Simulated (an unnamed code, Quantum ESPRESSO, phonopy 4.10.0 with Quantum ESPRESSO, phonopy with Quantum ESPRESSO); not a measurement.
# CaS (Oldhamite): what a setting does to phonons from forces

Aim: how the phonons of CaS (Oldhamite) from displaced cells move with one setting.

Method: DFT PBE, scalar-relativistic, plane waves, PseudoDojo norm-conserving pseudopotentials (first level), in Quantum ESPRESSO 7.5.

The database entry behind the starting cell differs from later determinations by our own check (0.1 to 0.3 % short, probably kX units), so it need not match the best structure at ambient conditions.

**1. Set-up**

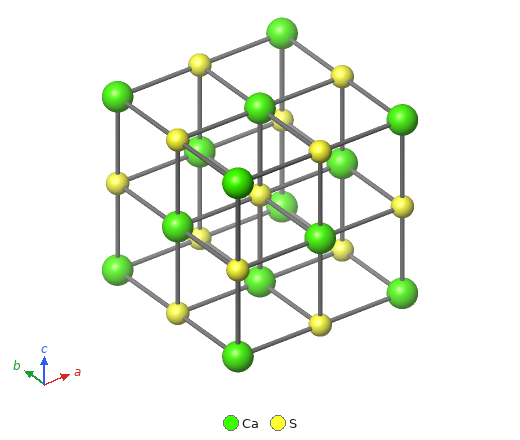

The cell as given, from a free direction (calcium green, sulfur yellow). This picture shows the conventional cell, with its axes. Some periodic images of atoms are drawn too.

**2. A first look**

A cheap run with smearing and empty bands tells whether the crystal has a gap, which sets the smearing width and the k meshes later on.

This step: DFT PBE, scalar-relativistic, plane waves, PAW; PAW set soft_1 (unnamed code).

Contents of input.yaml:

```yaml
crystal:
  lattice:
    - [-2.843, 0.0, 2.843]
    - [0.0, 2.843, 2.843]
    - [-2.843, 2.843, 0.0]
  atoms:
    - { symbol: Ca, position: [0.0, 0.0, 0.0] }
    - { symbol: S, position: [0.5, 0.5, 0.5] }
kpoints:
  mp_grid: { grid: [6, 6, 6] }
hamiltonian:
  xc: pbe
  pseudopotentials: { kind: paw, paw: { folder: soft_1 } }
scf:
  occupations: { method: gaussian, width: 0.1 }
output:
  forces: true
  stress: true
  eigenvalues: true
```

Launch:

```
dft run input.yaml --threads 2 --pin off --max-ram 5120MiB --backend cpu --events-out ev --progress --plain --runs-dir out
```

Numbers of over 12 decimals in the logs are rounded to 6 here.

The program printed:

```text
Engine: dft, aarch64-unknown-linux-gnu
Pseudopotentials: kind: paw
Pseudopotential: Ca, paw, valence charge 10, recommended cutoff 420 eV (normal), soft_1/Ca.paw
Pseudopotential: S, paw, valence charge 6, recommended cutoff 420 eV (normal), soft_1/S.paw
Functional definition: PBE
  parameter kappa = 0.804
  parameter beta = 0.066725
  exchange = pbe_x(kappa = kappa, mu = beta*pi^2/3)
  correlation = pbe_c(beta = beta)
Crystal: 2 atoms, lattice volume = 45.958 Å³
Basis set: ecut = 420 eV, 893 PW (Γ), exchange–correlation on 54×54×54 points (8 copies of the dense FFT grid, shifted against one another)
Bands: 12, of which v1, the nominal top of the filled ones, is band 8 counted from 1 (7 counted from 0)
Symmetry: 48 space group operations
Space group: Fm-3m (ITA 225), of the structure as read, at distance tolerance 3.6e-5 Å
k-points: 16 of 216
Non-local potential: Ca, projectors of the file, l = 0: 3, l = 1: 2, l = 2: 2
[...]
E_aug_tail   = -0.000005  (compensation charges beyond the density's cutoff)
  E_ewald      = -955.134092
  E_smearing   = -0.000000  (= −TS)
  E_closure    = -0.000000  (closes the sum)
  Σ components = -2723.262099   (vs F -2723.262099, Δ=0.00e0)
--- Forces (eV/Å), atoms counted from 1 ---
  atom   1  Ca     0.00000000     0.00000000    -0.00000000
  atom   2  S     -0.00000000     0.00000000     0.00000000
  max |Σ_I F_I| component: 3.78e-30 eV/Å
--- Stress (GPa, compression-positive) ---
        0.796290      -0.000000      -0.000000
        0.000000       0.796290      -0.000000
        0.000000       0.000000       0.796290
  P = ⅓ Tr σ = 0.7963 GPa (7.963 kbar)
--- Band table (eV; the first three rows and the last of 16) ---
  k-point 0: bands = [... 4 lower, -5.3018, 6.0339, 6.0339, 6.0339, 10.1954, 10.1954, 10.1954, 10.2170]
  k-point 1: bands = [... 4 lower, -5.1149, 4.9880, 5.6648, 5.6648, 10.2108, 10.5855, 10.5855, 11.4424]
  k-point 2: bands = [... 4 lower, -4.7095, 3.5365, 5.1019, 5.1019, 10.5744, 11.5183, 11.5183, 12.7268]
  k-point 15: bands = [... 4 lower, -4.5869, 3.9666, 4.6238, 4.6470, 9.7036, 11.9419, 11.9483, 12.5720]
[key lines of the parts left out:]
SCF converged after 7 iterations
Free energy (F): -2723.262099 eV
Fermi energy:    7.208714 eV
```

Wall time 0.72 s (2 threads of Arm Neoverse V1, shared host); peak memory 0.25 GiB; 0.95 s of CPU time.

Numbers from this step:

```
pressure          : 0.7963 GPa
gap on the k-mesh : 2.350 eV
volume per atom   : 22.98 Å³
```

A gap of 2.3 eV opens on this mesh, so the crystal is taken as an insulator; the start stands at 0.80 GPa.

**3. Relaxing the cell, Quantum ESPRESSO PBE**

A level has its own equilibrium cell, which is sought here. Plane waves with PseudoDojo NC potentials: the basis doesn't move with the atoms and converges with the cutoff.

This step: DFT PBE, scalar-relativistic, plane waves, PseudoDojo norm-conserving pseudopotentials (Quantum ESPRESSO 7.5).

Contents of relax.py:

```python
import os
import numpy as np
from ase.io import read, write
from ase.calculators.espresso import Espresso, EspressoProfile
from ase.constraints import FixSymmetry
from ase.optimize import BFGS
from ase.filters import FrechetCellFilter

def calculator(label):
    return Espresso(profile=EspressoProfile(command='mpirun -n 2 pw.x -nk 2', pseudo_dir=os.path.abspath('pseudo')), directory=label,
                    pseudopotentials={'Ca': 'Ca.upf', 'S': 'S.upf'}, kpts=(8, 8, 8),
                    input_data=dict(ecutwfc=71.0, ecutrho=284.0, occupations='smearing', smearing='gaussian', degauss=0.002, conv_thr=1e-10,
                                    mixing_beta=0.7, electron_maxstep=200, tprnfor=True, tstress=True))

atoms = read('POSCAR')
atoms.set_constraint(FixSymmetry(atoms, symprec=1e-3))
atoms.calc = calculator('relax')
opt = BFGS(FrechetCellFilter(atoms), trajectory='relax.traj')
if not opt.run(fmax=0.002, steps=80):
    raise RuntimeError('relaxation not converged')
print('cell', atoms.cell.cellpar().round(4), 'volume per atom', round(atoms.get_volume() / len(atoms), 4))
```

Contents of POSCAR:

```
Ca S 
 1.0000000000000000
    -2.8430000000000000    0.0000000000000000    2.8430000000000000
     0.0000000000000000    2.8430000000000000    2.8430000000000000
    -2.8430000000000000    2.8430000000000000    0.0000000000000000
 Ca  S  
   1   1
Direct
 -0.0000000000000000  0.0000000000000000 -0.0000000000000000
  0.5000000000000000  0.5000000000000000  0.5000000000000000
```

Launch:

```
python relax.py
```

The program printed:

```text
[clock times left out]
Step          Energy          fmax
BFGS:    0    -1357.175750        0.105281
BFGS:    1    -1357.176185        0.086276
BFGS:    2    -1357.177086        0.000534
cell [ 4.0374  4.0374  4.0374 60.     60.     60.    ] volume per atom 23.268
```

The steps of the relaxation:

| step | energy less that of the first step (eV) | volume (Å³) |
| --- | --- | --- |
| 1 | 0.0000 | 45.96 |
| 2 | -0.0004 | 46.06 |
| 3 | -0.0013 | 46.54 |

| conventional cell, symmetrised | before | after | change |
| --- | --- | --- | --- |
| a (Å) | 5.686 | 5.710 | +0.4 % |
| b (Å) | 5.686 | 5.710 | +0.4 % |
| c (Å) | 5.686 | 5.710 | +0.4 % |
| volume (Å³/atom) | 22.98 | 23.27 | +1.3 % |

The relaxed structure:

```xyz
2
Lattice="-2.8549 0.0000 2.8549 0.0000 2.8549 2.8549 -2.8549 2.8549 0.0000" Properties=species:S:1:pos:R:3 pbc="T T T"
Ca    0.0000    0.0000    0.0000
S    -2.8549    2.8549    2.8549
```

Worked out from the results:

| Property | Result |
| --- | --- |
| volume per atom | 23.27 Å³ |

The cutoff is raised for this step, since the stress converges more slowly than the forces and a low one would shrink the cell.

**4. Forces on displaced atoms, k mesh 11×11×11**

At the zone centre all cells move alike, so single atoms of the unit cell are moved, by 0.02 Å along the few directions that symmetry leaves unlike.

Contents of forces.py:

```python
import os
import numpy as np
from ase.io import read, write
from ase.calculators.espresso import Espresso, EspressoProfile
from glob import glob

def calculator(label):
    return Espresso(profile=EspressoProfile(command='mpirun -n 2 pw.x -nk 2', pseudo_dir=os.path.abspath('pseudo')), directory=label,
                    pseudopotentials={'Ca': 'Ca.upf', 'S': 'S.upf'}, kpts=(11, 11, 11),
                    input_data=dict(ecutwfc=56.0, ecutrho=224.0, occupations='smearing', smearing='gaussian', degauss=0.002, conv_thr=1e-10,
                                    mixing_beta=0.7, electron_maxstep=200, tprnfor=True, tstress=False))

forces = []
for name in sorted(glob('POSCAR-*')):
    atoms = read(name, format='vasp')
    atoms.calc = calculator(name.replace('POSCAR', 'disp'))
    forces.append(atoms.get_forces())
    print(name, 'energy', round(atoms.get_potential_energy(), 6), 'eV  largest force', round(float(abs(forces[-1]).max()), 5), 'eV/A', flush=True)
np.save('forces.npy', np.array(forces))
```

Contents of POSCAR:

```
Ca S 
 1.0000000000000000
    -2.8548681000000014    0.0000000000000000    2.8548681000000031
     0.0000000000000000    2.8548681000000027    2.8548681000000027
    -2.8548681000000014    2.8548681000000031    0.0000000000000000
 Ca  S  
   1   1
Direct
  0.0000000000000000  0.0000000000000000 -0.0000000000000000
  0.5000000000000000  0.4999999999999999  0.5000000000000000
```

Contents of displace.py:

```python
import phonopy
from phonopy.interface.calculator import read_crystal_structure, write_supercells_with_displacements

cell, info = read_crystal_structure('POSCAR', interface_mode='vasp')
ph = phonopy.Phonopy(cell, supercell_matrix=[1, 1, 1], primitive_matrix='P')
ph.generate_displacements(distance=0.02)
write_supercells_with_displacements('vasp', ph.supercell, ph.supercells_with_displacements)
ph.save('phonopy_disp.yaml')
print(len(ph.supercells_with_displacements), 'displaced supercells of', len(ph.supercell), 'atoms')
```

Launch:

```
python displace.py
python forces.py
```

The program printed:

```text
POSCAR-001 energy -1357.166252 eV  largest force 0.04285 eV/A
POSCAR-002 energy -1357.166252 eV  largest force 0.04287 eV/A
```

The largest force component is 0.043 eV/Å.

**5. Force constants by phonopy, k mesh 11×11×11**

Forces over shifts give the constants, symmetry fills in the rest, and the drift of the forces is removed so that the acoustic modes vanish at Γ.

Contents of phonons.py:

```python
import numpy as np
import phonopy

ph = phonopy.load('phonopy_disp.yaml', produce_fc=False, is_nac=False)
f = np.load('forces.npy')
ph.forces = f - f.mean(axis=1, keepdims=True)
ph.produce_force_constants()
ph.symmetrize_force_constants()
ph.run_qpoints([[0, 0, 0]])
print('THz', np.round(ph.qpoints.frequencies[0], 3))
ph.set_irreps([0, 0, 0], degeneracy_tolerance=0.05)
ph.show_irreps()
```

Launch:

```
python phonons.py
```

The program printed:

```text
THz [-0.     0.     0.     6.448  6.448  6.448]

-------------------------------
  Irreducible representations
-------------------------------
q-point: [0. 0. 0.]
Point group: m-3m
Point group at q-point: m-3m

Original rotation matrices:

     1         2         3         4         5         6
 --------  --------  --------  --------  --------  --------
  1  0  0  -1  0  0   1  1  1  -1 -1 -1   0  1  0   0 -1  0
  0  1  0   0 -1  0   0  0 -1   0  0  1   1  0  0  -1  0  0
  0  0  1   0  0 -1  -1  0  0   1  0  0  -1 -1 -1   1  1  1

     7         8         9        10        11        12
 --------  --------  --------  --------  --------  --------
  0  0 -1   0  0  1   0  0  1   0  0 -1  -1  0  0   1  0  0
  1  1  1  -1 -1 -1  -1 -1 -1   1  1  1   0 -1  0   0  1  0
  0 -1  0   0  1  0   1  0  0  -1  0  0   1  1  1  -1 -1 -1

    13        14        15        16        17        18
 --------  --------  --------  --------  --------  --------
 -1 -1 -1   1  1  1   0 -1  0   0  1  0   0  0  1   0  0 -1
  0  0  1   0  0 -1  -1  0  0   1  0  0   0  1  0   0 -1  0
  0  1  0   0 -1  0   0  0 -1   0  0  1  -1 -1 -1   1  1  1

    19        20        21        22        23        24
 --------  --------  --------  --------  --------  --------
 -1  0  0   1  0  0  -1 -1 -1   1  1  1   0 -1  0   0  1  0
  0  0 -1   0  0  1   1  0  0  -1  0  0   1  1  1  -1 -1 -1
  0 -1  0   0  1  0   0  0  1   0  0 -1  -1  0  0   1  0  0

    25        26        27        28        29        30
 --------  --------  --------  --------  --------  --------
  1  0  0  -1  0  0   1  1  1  -1 -1 -1   0  1  0   0 -1  0
 -1 -1 -1   1  1  1   0 -1  0   0  1  0   0  0  1   0  0 -1
  0  1  0   0 -1  0   0  0 -1   0  0  1   1  0  0  -1  0  0

    31        32        33        34        35        36
 --------  --------  --------  --------  --------  --------
  0  0 -1   0  0  1  -1 -1 -1   1  1  1   0 -1  0   0  1  0
[...]
37        38        39        40        41        42
 --------  --------  --------  --------  --------  --------
[...]
43        44        45        46        47        48
 --------  --------  --------  --------  --------  --------
[...]
Transformation matrix:

-0.500  0.000 -0.500
 0.000  0.500  0.500
 0.500  0.500  0.000

Rotation matrices after transformation matrix:

     E         i        C4        S4       C4^2       sgh
 --------  --------  --------  --------  --------  --------
[...]
C4        S4       C4^2       sgh       C2        sgd
 --------  --------  --------  --------  --------  --------
[...]
C4^2       sgh       C2        sgd       C3        S6
 --------  --------  --------  --------  --------  --------
[...]
C2        sgd       C3        S6        C4        S4
 --------  --------  --------  --------  --------  --------
[...]
C3        S6        C2        sgd       C3        S6
 --------  --------  --------  --------  --------  --------
[...]
C4        S4        C3        S6        C4        S4
 --------  --------  --------  --------  --------  --------
[...]
0  1  0   0 -1  0   0  0  1   0  0 -1   0  0  1   0  0 -1
  1  0  0  -1  0  0   1  0  0  -1  0  0   0 -1  0   0  1  0

    C3        S6        C2        sgd       C3        S6
 --------  --------  --------  --------  --------  --------
  0 -1  0   0  1  0  -1  0  0   1  0  0   0 -1  0   0  1  0
  0  0  1   0  0 -1   0  0  1   0  0 -1   0  0 -1   0  0  1
 -1  0  0   1  0  0   0  1  0   0 -1  0   1  0  0  -1  0  0

    C2        sgd       C3        S6        C4        S4
 --------  --------  --------  --------  --------  --------
 -1  0  0   1  0  0   0  1  0   0 -1  0   1  0  0  -1  0  0
  0  0 -1   0  0  1   0  0 -1   0  0  1   0  0 -1   0  0  1
  0 -1  0   0  1  0  -1  0  0   1  0  0   0  1  0   0 -1  0

Character table:

  1 (  -0.000): T1u
    ( 3,   0.0) ( 3, 180.0) ( 1,   0.0) ( 1, 180.0) ( 1, 180.0) ( 1,   0.0)
    ( 1,   0.0) ( 1, 180.0) ( 1, 180.0) ( 1,   0.0) ( 1, 180.0) ( 1,   0.0)
    ( 1, 180.0) ( 1,   0.0) ( 1, 180.0) ( 1,   0.0) ( 0,   0.0) ( 0,   0.0)
    ( 1, 180.0) ( 1,   0.0) ( 0,   0.0) ( 0,   0.0) ( 1,   0.0) ( 1, 180.0)
    ( 0,   0.0) ( 0,   0.0) ( 1, 180.0) ( 1,   0.0) ( 0,   0.0) ( 0,   0.0)
    ( 1,   0.0) ( 1, 180.0) ( 0,   0.0) ( 0,   0.0) ( 1,   0.0) ( 1, 180.0)
    ( 0,   0.0) ( 0,   0.0) ( 1, 180.0) ( 1,   0.0) ( 0,   0.0) ( 0,   0.0)
    ( 1, 180.0) ( 1,   0.0) ( 0,   0.0) ( 0,   0.0) ( 1,   0.0) ( 1, 180.0)

  4 (   6.448): T1u
    ( 3,   0.0) ( 3, 180.0) ( 1,   0.0) ( 1, 180.0) ( 1, 180.0) ( 1,   0.0)
    ( 1,   0.0) ( 1, 180.0) ( 1, 180.0) ( 1,   0.0) ( 1, 180.0) ( 1,   0.0)
    ( 1, 180.0) ( 1,   0.0) ( 1, 180.0) ( 1,   0.0) ( 0,   0.0) ( 0,   0.0)
    ( 1, 180.0) ( 1,   0.0) ( 0,   0.0) ( 0,   0.0) ( 1,   0.0) ( 1, 180.0)
    ( 0,   0.0) ( 0,   0.0) ( 1, 180.0) ( 1,   0.0) ( 0,   0.0) ( 0,   0.0)
    ( 1,   0.0) ( 1, 180.0) ( 0,   0.0) ( 0,   0.0) ( 1,   0.0) ( 1, 180.0)
    ( 0,   0.0) ( 0,   0.0) ( 1, 180.0) ( 1,   0.0) ( 0,   0.0) ( 0,   0.0)
    ( 1, 180.0) ( 1,   0.0) ( 0,   0.0) ( 0,   0.0) ( 1,   0.0) ( 1, 180.0)
```

Numbers from this step:

```
highest optical zone-centre mode (no LO-TO term) : 215.1 cm⁻¹
lowest optical zone-centre mode                  : 215.1 cm⁻¹
```

No LO-TO term; unit eigenvectors of the mass-weighted matrix. Modes at Γ, with each element's share of the kinetic energy:

| mode | frequency (cm⁻¹) | symmetry | Ca % | S % |
| --- | --- | --- | --- | --- |
| 1 | 0.0 | T1u | 56 | 44 |
| 2 | 0.0 | T1u | 56 | 44 |
| 3 | 0.0 | T1u | 56 | 44 |
| 4 | 215.1 | T1u | 44 | 56 |
| 5 | 215.1 | T1u | 44 | 56 |
| 6 | 215.1 | T1u | 44 | 56 |

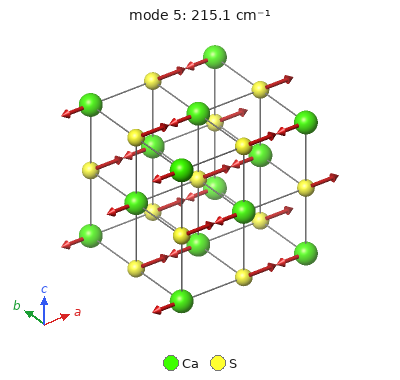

Displacement patterns of mode 5 at Γ; arrows are exaggerated. Some periodic images of atoms are drawn too.

The lowest optical mode at Γ lies at 215 cm⁻¹.

**6. Displaced cells, k mesh 3×3×3**

Forces are sums over the zone, so the k mesh is scanned at a fixed cell.

Edit forces.py of step 4 so:

```diff
@@ -8,3 +8,3 @@
     return Espresso(profile=EspressoProfile(command='mpirun -n 2 pw.x -nk 2', pseudo_dir=os.path.abspath('pseudo')), directory=label,
-                    pseudopotentials={'Ca': 'Ca.upf', 'S': 'S.upf'}, kpts=(11, 11, 11),
+                    pseudopotentials={'Ca': 'Ca.upf', 'S': 'S.upf'}, kpts=(3, 3, 3),
                     input_data=dict(ecutwfc=56.0, ecutrho=224.0, occupations='smearing', smearing='gaussian', degauss=0.002, conv_thr=1e-10,
```

POSCAR is that of step 4.

displace.py is that of step 4.

Launch:

```
python displace.py
python forces.py
```

The program printed:

```text
POSCAR-001 energy -1357.101783 eV  largest force 0.0364 eV/A
POSCAR-002 energy -1357.101783 eV  largest force 0.03642 eV/A
```

The largest force component is 0.036 eV/Å.

**7. Force constants by phonopy, k mesh 3×3×3**

phonons.py is that of step 5.

Launch:

```
python phonons.py
```

The program printed:

```text
THz [0.    0.    0.    5.943 5.943 5.943]

-------------------------------
  Irreducible representations
-------------------------------
q-point: [0. 0. 0.]
Point group: m-3m
Point group at q-point: m-3m

Original rotation matrices:

     1         2         3         4         5         6
 --------  --------  --------  --------  --------  --------
  1  0  0  -1  0  0   1  1  1  -1 -1 -1   0  1  0   0 -1  0
  0  1  0   0 -1  0   0  0 -1   0  0  1   1  0  0  -1  0  0
  0  0  1   0  0 -1  -1  0  0   1  0  0  -1 -1 -1   1  1  1

     7         8         9        10        11        12
 --------  --------  --------  --------  --------  --------
[...]
13        14        15        16        17        18
 --------  --------  --------  --------  --------  --------
[...]
37        38        39        40        41        42
[...]
43        44        45        46        47        48
[...]
Transformation matrix:

-0.500  0.000 -0.500
 0.000  0.500  0.500
 0.500  0.500  0.000

Rotation matrices after transformation matrix:

[...]
C4        S4       C4^2       sgh       C2        sgd
[...]
C4^2       sgh       C2        sgd       C3        S6
[...]
C2        sgd       C3        S6        C4        S4
[...]
C3        S6        C2        sgd       C3        S6
[...]
C4        S4        C3        S6        C4        S4
[...]
C3        S6        C2        sgd       C3        S6
 --------  --------  --------  --------  --------  --------
[...]
C2        sgd       C3        S6        C4        S4
 --------  --------  --------  --------  --------  --------
[...]
0  0 -1   0  0  1   0  0 -1   0  0  1   0  0 -1   0  0  1
  0 -1  0   0  1  0  -1  0  0   1  0  0   0  1  0   0 -1  0

Character table:

  1 (  -0.000): T1u
    ( 3,   0.0) ( 3, 180.0) ( 1,   0.0) ( 1, 180.0) ( 1, 180.0) ( 1,   0.0)
    ( 1,   0.0) ( 1, 180.0) ( 1, 180.0) ( 1,   0.0) ( 1, 180.0) ( 1,   0.0)
    ( 1, 180.0) ( 1,   0.0) ( 1, 180.0) ( 1,   0.0) ( 0,   0.0) ( 0,   0.0)
[...]
4 (   5.943): T1u
[...]
( 0,   0.0) ( 0,   0.0) ( 1, 180.0) ( 1,   0.0) ( 0,   0.0) ( 0,   0.0)
    ( 1, 180.0) ( 1,   0.0) ( 0,   0.0) ( 0,   0.0) ( 1,   0.0) ( 1, 180.0)
```

The highest optical mode goes from 215 cm⁻¹ in the first run to 198 cm⁻¹ in the same cell.

**8. The two compared: Quantum ESPRESSO PBE PseudoDojo 56 (own cell), k 11x11x11 and Quantum ESPRESSO PBE PseudoDojo 56, k 3x3x3**

Both runs label their modes, so like is set beside like.

Numbers from this step:

```
root-mean-square difference : 16.84 cm⁻¹
largest difference          : 16.84 cm⁻¹
```

Optical modes, paired by symmetry label. Frequencies side by side, by row:

| q (reciprocal lattice) | mode | Quantum ESPRESSO PBE PseudoDojo 56 (own cell), k 11x11x11 (cm⁻¹) | Quantum ESPRESSO PBE PseudoDojo 56, k 3x3x3 (cm⁻¹) |
| --- | --- | --- | --- |
| 0 0 0 | 4 | 215.1 | 198.2 |
| 0 0 0 | 5 | 215.1 | 198.2 |
| 0 0 0 | 6 | 215.1 | 198.2 |

The largest difference on the solved modes is 16.8 cm⁻¹, 7.8 % of the first level's highest frequency, on a mode that goes from 215 to 198 cm⁻¹.

**9. Forces on displaced atoms, k mesh 4×4×4**

Edit forces.py of step 6 so:

```diff
@@ -8,3 +8,3 @@
     return Espresso(profile=EspressoProfile(command='mpirun -n 2 pw.x -nk 2', pseudo_dir=os.path.abspath('pseudo')), directory=label,
-                    pseudopotentials={'Ca': 'Ca.upf', 'S': 'S.upf'}, kpts=(3, 3, 3),
+                    pseudopotentials={'Ca': 'Ca.upf', 'S': 'S.upf'}, kpts=(4, 4, 4),
                     input_data=dict(ecutwfc=56.0, ecutrho=224.0, occupations='smearing', smearing='gaussian', degauss=0.002, conv_thr=1e-10,
```

POSCAR is that of step 6.

displace.py is that of step 6.

Launch:

```
python displace.py
python forces.py
```

The program printed:

```text
POSCAR-001 energy -1357.155243 eV  largest force 0.04137 eV/A
POSCAR-002 energy -1357.155242 eV  largest force 0.04138 eV/A
```

The largest force component is 0.041 eV/Å.

(Continued in part 2 of 2.)

[Host names and launcher messages were left out of these logs when they were recorded.]

[Logs are printed without paths, hosts, clocks, repeated set-up lines and the standing remarks that a program may print on its own settings, such as how far it seeks lower states.]

[Hosts, paths, dates, database ids (printed as entryN), source tags and the programs' standing remarks are cut or masked in the printed files.]
